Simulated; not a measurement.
Below: the partial phonon density of states against wavenumber of CeO (Fm-3m), space group Fm-3m.

Computed with an electronic-structure code: DFT PBEsol+U, scalar-relativistic, plane waves, PAW. Settings: cutoff 420 eV, 12×12×12 k-mesh, 4×4×4 q-mesh, Gaussian occupations, smearing width 0.01 eV, U eff Ce: 5.0 eV, Hubbard terms Ce f U_eff 5 eV. This run has no spin polarisation, although Ce can carry a moment. The program's warnings: filled band counts differ across k points, minimisation begun and phonon interpolation lacks dipole term. With no gap, or one that is small against the smearing, the frequencies hang on the k mesh and the smearing, most of all near Kohn anomalies. The phonon runs are without spin polarisation, although Ce often carries a moment. Spin-orbit coupling is left out, which can matter for the heavy elements here.

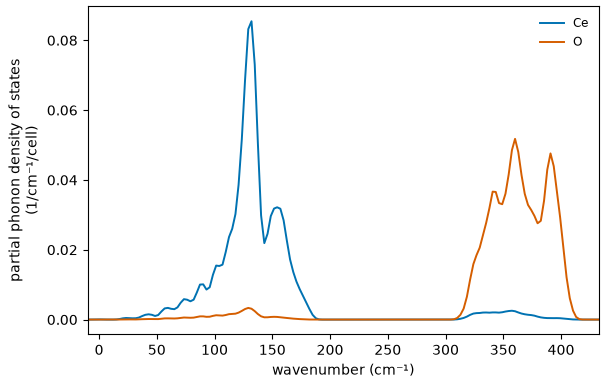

Partial phonon density of states, plotted against wavenumber.

In doubt: warnings of the run leave room for a lower electronic state, so energies may not be the lowest and differences between runs may mislead.

Question: Describe the result.

The top quarter of the spectrum is 96 % motion of O, the lightest element. Distinct peaks of the partial phonon density of states (Ce) stand at 132 and 154 cm⁻¹; the one at 132 cm⁻¹ is strongest.

The partial phonon density of states has structure finer than the step of the table below, so its rows give means over 25 cm⁻¹, whole bins alone (the curve runs from -10 to 433 cm⁻¹). Peaks (cm⁻¹: height): Ce 132.0: 0.0855, 154.2: 0.0322; O 360.2: 0.0518, 390.9: 0.0476.

Phonopy on the run's constants, 19x19x19 mesh, Gaussian sigma 3.2 cm-1. Interpolated from a 4×4×4 q mesh. The partial phonon density of states by wavenumber; means over each step; values in 1/cm⁻¹/cell:

| wavenumber (cm⁻¹) | Ce | O |
| --- | --- | --- |
| 25 | 3.7e-4 | 4.1e-5 |
| 50 | 0.00196 | 2.1e-4 |
| 75 | 0.00537 | 5.3e-4 |
| 100 | 0.0137 | 0.00108 |
| 125 | 0.0549 | 0.00236 |
| 150 | 0.0296 | 7.6e-4 |
| 175 | 0.00881 | 1.5e-4 |
| 200 | 3.4e-5 | 0 |
| 225 | 0 | 0 |
| 250 | 0 | 0 |
| 275 | 0 | 0 |
| 300 | 2.1e-5 | 1.2e-4 |
| 325 | 0.00144 | 0.0155 |
| 350 | 0.00220 | 0.0393 |
| 375 | 0.00118 | 0.0343 |
| 400 | 2.8e-4 | 0.0255 |

The run (DFPT phonons, PBEsol+U, CeO, 2 atoms, k-mesh 12×12×12, cutoff 420 eV, q-mesh 4×4×4) took 2.7 min on 8 threads of Intel Xeon Platinum 8488C (Sapphire Rapids), shared host.

[Hosts, paths, dates, database ids (printed as entryN), source tags and the programs' standing remarks are cut or masked in the printed files.]
